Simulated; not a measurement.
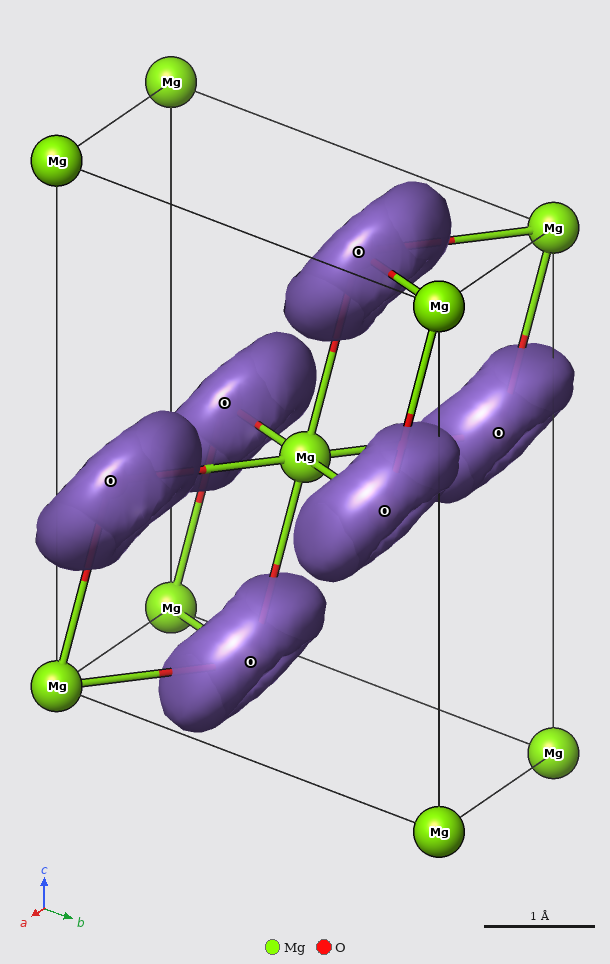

MgO$_{2}$. Isosurface of the ELF at 0.8 (purple), seen slightly off an axis. Only the valence region is drawn (cores and ρ < 0.01 e/Å³ removed). Sticks mark near contacts.

Space group R-3m; a structure from a database of computed crystals, not necessarily the ambient phase; PAW files of the earlier set (soft_1).

Theory: DFT LDA, scalar-relativistic, plane waves, PAW.

In a PAW calculation such maps are meaningful between the atoms, not at the nuclei.

Describe the localisation domains.

Answer. At this value the surface marks out four regions wrapped around O (the valence shell of each), counted in one cell of 6 atoms. Any copies at cell faces, edges or corners count once. Profiles from the grid: O–O (1.45 Å): the ELF peaks at about 0.75 between the atoms. Mg–O (2.05 Å): the ELF peaks at about 0.90 in the valence shell of O, 0.7 Å from its nucleus, and is about 0.40 at the midpoint; an ionic contact with no shared pair.

Time and hardware: the LDA single point behind this (6 atoms in its input) took 14 s of wall time on 2 threads of Arm Neoverse N1, with a peak memory of 0.41 GiB. The host was shared with other jobs. The program was a development build.
